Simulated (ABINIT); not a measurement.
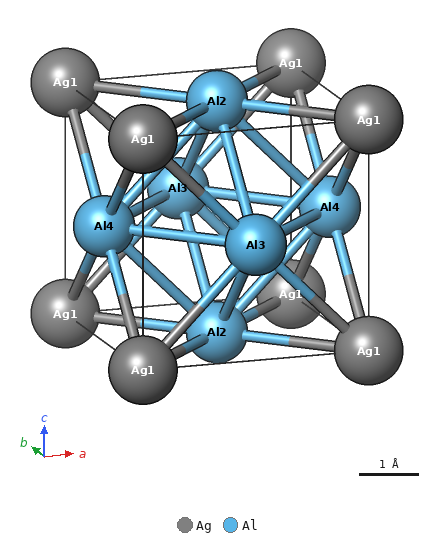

Figure 1. The input geometry (ball-and-stick view of the cell of the calculation, seen slightly off an axis; atoms are numbered from 1 in the order of the input). An atom can appear more than once, as a periodic image. Near neighbours in the periodic cell (some may lie outside the picture): Ag has 12 Al at 2.89 Å; Al has 4 Ag at 2.89 Å and 8 Al at 2.89 Å.

# Optical-spectrum calculation, with input and output: Al3Ag (part 1 of 2)

- system: Al3Ag (Pm-3m, 4 atoms in the cell)
- method: Kohn-Sham DFT of a periodic cell, LDA, spin-orbit coupling, HGH LDA, no spin polarisation (ABINIT 10.8.3)

The structure derives from a Materials Project entry.

Output:
```
.Version 10.8.3 of ABINIT
 DATASET    1 : space group Pm -3 m (#221); Bravais cP (primitive cubic)
================================================================================
 Values of the parameters that define the memory need for DATASET  1.
     intxc =       0    ionmov =       0      iscf =       7    lmnmax =       9
     lnmax =       9     mgfft =      27  mpssoang =       5    mqgrid =    3001
     natom =       4  nloc_mem =       1    nspden =       1   nspinor =       2
    nsppol =       1      nsym =      48    n1xccc =       0    ntypat =       2
    occopt =       3   xclevel =       1
       mpw =        1180          nfft =       19683          nkpt =          56
================================================================================
================================================================================

 DATASET    2 : space group Pm -3 m (#221); Bravais cP (primitive cubic)
================================================================================
 Values of the parameters that define the memory need for DATASET  2.
     intxc =       0    ionmov =       0      iscf =      -3    lmnmax =       9
     lnmax =       9     mgfft =      27  mpssoang =       5    mqgrid =    3001
     natom =       4  nloc_mem =       1    nspden =       1   nspinor =       2
    nsppol =       1      nsym =      48    n1xccc =       0    ntypat =       2
    occopt =       3   xclevel =       1
       mpw =        1180          nfft =       19683          nkpt =          56
================================================================================
================================================================================

 DATASET    3 : space group Pm -3 m (#221); Bravais cP (primitive cubic)
================================================================================
 Values of the parameters that define the memory need for DATASET  3.
     intxc =       0    ionmov =       0      iscf =       7    lmnmax =       9
     lnmax =       9     mgfft =      27  mpssoang =       5    mqgrid =    3001
     natom =       4  nloc_mem =       1    nspden =       1   nspinor =       2
    nsppol =       1      nsym =      48    n1xccc =       0    ntypat =       2
    occopt =       3   xclevel =       1
       mpw =        1180          nfft =       19683          nkpt =          56
================================================================================
================================================================================

--------------------------------------------------------------------------------
------------- Echo of variables that govern the present computation ------------
--------------------------------------------------------------------------------
 -outvars: echo values of preprocessed input variables --------
            acell      1.0000000000E+00  1.0000000000E+00  1.0000000000E+00 Bohr
              amu      1.07868200E+02  2.69815390E+01
             ecut      1.40000000E+01 Hartree
           getden1          0
           getden2          1
           getden3          0
           getwfk1          0
           getwfk2          0
           getwfk3          2
             iscf1          7
             iscf2         -3
             iscf3          7
              ixc           7
           jdtset        1    2    3
                       outvar_i_n : Printing only first  50 k-points.
         kptrlatt       12    0    0      0   12    0      0    0   12
          kptrlen      9.25553009E+01
            natom           4
            nband1         18
            nband2         30
            nband3         26
           nbdbuf1          0
           nbdbuf2          4
           nbdbuf3          0
           ndtset           3
            ngfft          27      27      27
             nkpt          56
          nspinor           2
            nstep1         80
            nstep2        120
            nstep3         80
             nsym          48
           ntypat           2
                       prtocc : prtvol=0, do not print more k-points.
                       prtocc : prtvol=0, do not print more k-points.
                       prtocc : prtvol=0, do not print more k-points.
           occopt           3
        optdriver1          0
        optdriver2          0
        optdriver3          8
           prtden1          1
           prtden2          0
           prtden3          1
        prtebands           0
           prteig           0
           prtevk1          0
           prtevk2          0
           prtevk3          1
            prtwf1          0
            prtwf2          1
            prtwf3          1
            rprim      7.7129417441E+00  0.0000000000E+00  0.0000000000E+00
                       0.0000000000E+00  7.7129417441E+00  0.0000000000E+00
                       0.0000000000E+00  0.0000000000E+00  7.7129417441E+00
           shiftk      5.00000000E-01  5.00000000E-01  5.00000000E-01
          spgroup         221
           tolvrs1     1.00000000E-12
           tolvrs2     0.00000000E+00
           tolvrs3     0.00000000E+00
           tolwfr1     0.00000000E+00
           tolwfr2     1.00000000E-12
           tolwfr3     0.00000000E+00
           tsmear      7.34986444E-03 Hartree
            typat      1  2  2  2
         wfk_task1          0
         wfk_task2          0
         wfk_task3          7
                       outvars : Printing only first  50 k-points.
           xangst      0.0000000000E+00  0.0000000000E+00  0.0000000000E+00
                       2.0407564986E+00  2.0407564986E+00  0.0000000000E+00
                       2.0407564986E+00  0.0000000000E+00  2.0407564986E+00
                       0.0000000000E+00  2.0407564986E+00  2.0407564986E+00
            xcart      0.0000000000E+00  0.0000000000E+00  0.0000000000E+00
                       3.8564708721E+00  3.8564708721E+00  0.0000000000E+00
                       3.8564708721E+00  0.0000000000E+00  3.8564708721E+00
                       0.0000000000E+00  3.8564708721E+00  3.8564708721E+00
             xred      0.0000000000E+00  0.0000000000E+00  0.0000000000E+00
                       5.0000000000E-01  5.0000000000E-01  0.0000000000E+00
                       5.0000000000E-01  0.0000000000E+00  5.0000000000E-01
                       0.0000000000E+00  5.0000000000E-01  5.0000000000E-01
            znucl       47.00000   13.00000

================================================================================

 chkinp: Checking input parameters for consistency, jdtset=   1.

 chkinp: Checking input parameters for consistency, jdtset=   2.

 chkinp: Checking input parameters for consistency, jdtset=   3.

================================================================================
== DATASET  1 ==================================================================

--- !DatasetInfo
iteration_state: {dtset: 1, }
dimensions: {natom: 4, nkpt: 56, mband: 18, nsppol: 1, nspinor: 2, nspden: 1, mpw: 1180, }
cutoff_energies: {ecut:  14.0, pawecutdg:  -1.0, }
electrons: {nelect:   1.00000000E+01, charge:   0.00000000E+00, occopt:   3.00000000E+00, tsmear:   7.34986444E-03, }
meta: {optdriver: 0, ionmov: 0, optcell: 0, iscf: 7, paral_kgb: 0, }
...

 Exchange-correlation functional for the present dataset will be:
  LDA: Perdew-Wang 92 LSD fit to Ceperley-Alder data - ixc=7
  J.P.Perdew and Y.Wang, PRB 45, 13244 (1992)

 Real(R)+Recip(G) space primitive vectors, cartesian coordinates (Bohr,Bohr^-1):
 R(1)=  7.7129417  0.0000000  0.0000000  G(1)=  0.1296522  0.0000000  0.0000000
 R(2)=  0.0000000  7.7129417  0.0000000  G(2)=  0.0000000  0.1296522  0.0000000
 R(3)=  0.0000000  0.0000000  7.7129417  G(3)=  0.0000000  0.0000000  0.1296522
 Unit cell volume ucvol=  4.5883882E+02 bohr^3
 Angles (23,13,12)=  9.00000000E+01  9.00000000E+01  9.00000000E+01 degrees

 getcut: wavevector=  0.0000  0.0000  0.0000  ngfft=  27  27  27
         ecut(hartree)=     14.000   => boxcut(ratio)=   2.00136

--- Pseudopotential description ------------------------------------------------
- pspini: atom type   1  psp file is ./Ag.hgh
  47.00000   1.00000     10605                znucl, zion, pspdat
    3    1    2    0      2001   0.00000      pspcod,pspxc,lmax,lloc,mmax,r2well

 pspatm : COMMENT -
  the projectors are not normalized,
  so that the KB energies are not consistent with
  definition in PRB44, 8503 (1991).
  However, this does not influence the results obtained hereafter.

- pspini: atom type   2  psp file is ./Al.hgh
  13.00000   3.00000     10605                znucl, zion, pspdat
    3    1    1    0      2001   0.00000      pspcod,pspxc,lmax,lloc,mmax,r2well

 pspatm : COMMENT -
  the projectors are not normalized,
  so that the KB energies are not consistent with
  definition in PRB44, 8503 (1991).
  However, this does not influence the results obtained hereafter.

  -3.27312081E+02                                ecore*ucvol(ha*bohr**3)
--------------------------------------------------------------------------------

================================================================================

--- !BeginCycle
iteration_state: {dtset: 1, }
solver: {iscf: 7, nstep: 80, nline: 4, wfoptalg: 0, }
tolerances: {tolvrs: 1.00E-12, }
...

     iter   Etot(hartree)      deltaE(h)  residm     vres2
 ETOT  1  -6.8364640953820    -6.836E+00 1.730E-02 2.787E+01
 ETOT  2  -6.8498756972086    -1.341E-02 5.755E-03 9.939E-01
 ETOT  3  -6.8501938339943    -3.181E-04 6.942E-04 1.817E-02
 ETOT  4  -6.8501987052233    -4.871E-06 1.371E-04 1.003E-04
 ETOT  5  -6.8501987378697    -3.265E-08 6.407E-05 1.081E-06
 ETOT  6  -6.8501987382647    -3.950E-10 4.957E-05 1.159E-08
 ETOT  7  -6.8501987382689    -4.222E-12 3.624E-05 3.613E-11
 ETOT  8  -6.8501987382689     9.770E-15 3.035E-05 1.350E-13

 At SCF step    8       vres2   =  1.35E-13 < tolvrs=  1.00E-12 =>converged.

 Cartesian components of stress tensor (hartree/bohr^3)
  sigma(1 1)=  8.28937477E-04  sigma(3 2)=  0.00000000E+00
  sigma(2 2)=  8.28937477E-04  sigma(3 1)=  0.00000000E+00
  sigma(3 3)=  8.28937477E-04  sigma(2 1)=  0.00000000E+00

--- !ResultsGS
iteration_state: {dtset: 1, }
comment   : Summary of ground state results
lattice_vectors:
- [  7.7129417,   0.0000000,   0.0000000, ]
- [  0.0000000,   7.7129417,   0.0000000, ]
- [  0.0000000,   0.0000000,   7.7129417, ]
lattice_lengths: [   7.71294,    7.71294,    7.71294, ]
lattice_angles: [ 90.000,  90.000,  90.000, ] # degrees, (23, 13, 12)
lattice_volume:   4.5883882E+02
convergence: {deltae:  9.770E-15, res2:  1.350E-13, residm:  3.035E-05, diffor: null, }
etotal    :  -6.85019874E+00
entropy   :   0.00000000E+00
fermie    :   2.61614398E-01
cartesian_stress_tensor: # hartree/bohr^3
- [  8.28937477E-04,   0.00000000E+00,   0.00000000E+00, ]
- [  0.00000000E+00,   8.28937477E-04,   0.00000000E+00, ]
- [  0.00000000E+00,   0.00000000E+00,   8.28937477E-04, ]
pressure_GPa:  -2.4388E+01
xred      :
- [  0.0000E+00,   0.0000E+00,   0.0000E+00, Ag]
- [  5.0000E-01,   5.0000E-01,   0.0000E+00, Al]
- [  5.0000E-01,   0.0000E+00,   5.0000E-01, Al]
- [  0.0000E+00,   5.0000E-01,   5.0000E-01, Al]
cartesian_forces: # hartree/bohr
- [ -0.00000000E+00,  -0.00000000E+00,  -0.00000000E+00, ]
- [ -0.00000000E+00,  -0.00000000E+00,  -0.00000000E+00, ]
- [ -0.00000000E+00,  -0.00000000E+00,  -0.00000000E+00, ]
- [ -0.00000000E+00,  -0.00000000E+00,  -0.00000000E+00, ]
force_length_stats: {min:   0.00000000E+00, max:   0.00000000E+00, mean:   0.00000000E+00, }
...

 Integrated electronic density in atomic spheres:
 ------------------------------------------------
 Atom  Sphere_radius  Integrated_density
    1        2.00000          0.30164922
    2        2.00000          0.84224725
    3        2.00000          0.84224725
    4        2.00000          0.84224725
================================================================================

 ----iterations are completed or convergence reached----

 Mean square residual over all n,k,spin=   42.562E-09; max=  30.351E-06
 reduced coordinates (array xred) for    4 atoms
       0.000000000000      0.000000000000      0.000000000000
       0.500000000000      0.500000000000      0.000000000000
       0.500000000000      0.000000000000      0.500000000000
       0.000000000000      0.500000000000      0.500000000000
 rms dE/dt=  0.0000E+00; max dE/dt=  0.0000E+00; dE/dt below (all hartree)
    1       0.000000000000      0.000000000000      0.000000000000
    2       0.000000000000      0.000000000000      0.000000000000
    3       0.000000000000      0.000000000000      0.000000000000
    4       0.000000000000      0.000000000000      0.000000000000
```

Run time: the ABINIT run behind this (4 atoms in its input) took 4 min of wall time on one thread of Arm Neoverse V1. The host was shared with other jobs.
